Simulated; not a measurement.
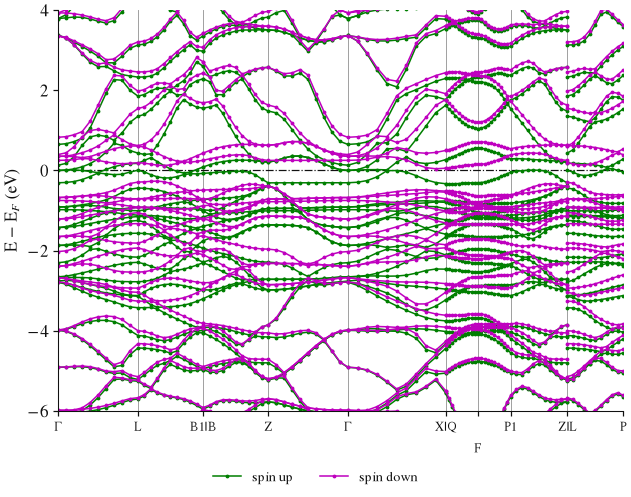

Band structure. Energies are counted from the Fermi level.

Question: What lattice type does the k path imply?

Answer: A rhombohedral lattice: the path Γ–L–B1|B–Z–Γ–X|Q–F–P1–Z|L–P runs through the special points of its Brillouin zone.

Structure: Co₃Sn₂S₂, space group R-3m (No. 166), 7 atoms in the primitive cell; a = 5.357 Å, c = 13.127 Å (hexagonal axes).

PBEsol, built-in PAW, collinear spin, ferromagnetic start, no spin-orbit coupling, 6×6×6 k mesh, 420 eV cutoff, Fermi-Dirac smearing of 0.05 eV.

Question: Metal, semiconductor or insulator?

Answer: A metal: bands cross the Fermi level along this path.

Question: Which levels at F lie nearest to the Fermi level?

Answer: At F the nearest levels lie 0.31 eV below and 0.15 eV above the Fermi level.

The run ends ferromagnetic, with 0.93 μB a cell. Spin-orbit coupling is left out, which matters for Sn. The magnetic state is the one that this start led to; another may lie lower. The PAW data sets were made with another functional. The cell is at −5 GPa in this functional. Bands are joined in order of energy, so crossings between the computed points show as kinks or gaps. In reduced coordinates of the cell that was run, L is (0.5, 0, 0), B1 is (0.5, 0.25, −0.25), B is (0.75, 0.5, 0.25), Z is (0.5, 0.5, 0.5), X is (0.375, 0, −0.375), Q is (0.625, 0.375, 0), F is (0.5, 0.5, 0), P1 is (0.625, 0.625, 0.25) and P is (0.75, 0.375, 0.375).

The PBEsol band structure behind this (7 atoms in its input) needed 25 s on 4 threads of AMD EPYC 7R43 (Zen 3), with a peak memory of 0.91 GiB. Launch command: `dft run input.yaml --threads 4 --pin off --max-ram 11264MiB --backend cpu --events-out ev --progress --plain --runs-dir out`. The host was shared with other jobs. The program was a development build.
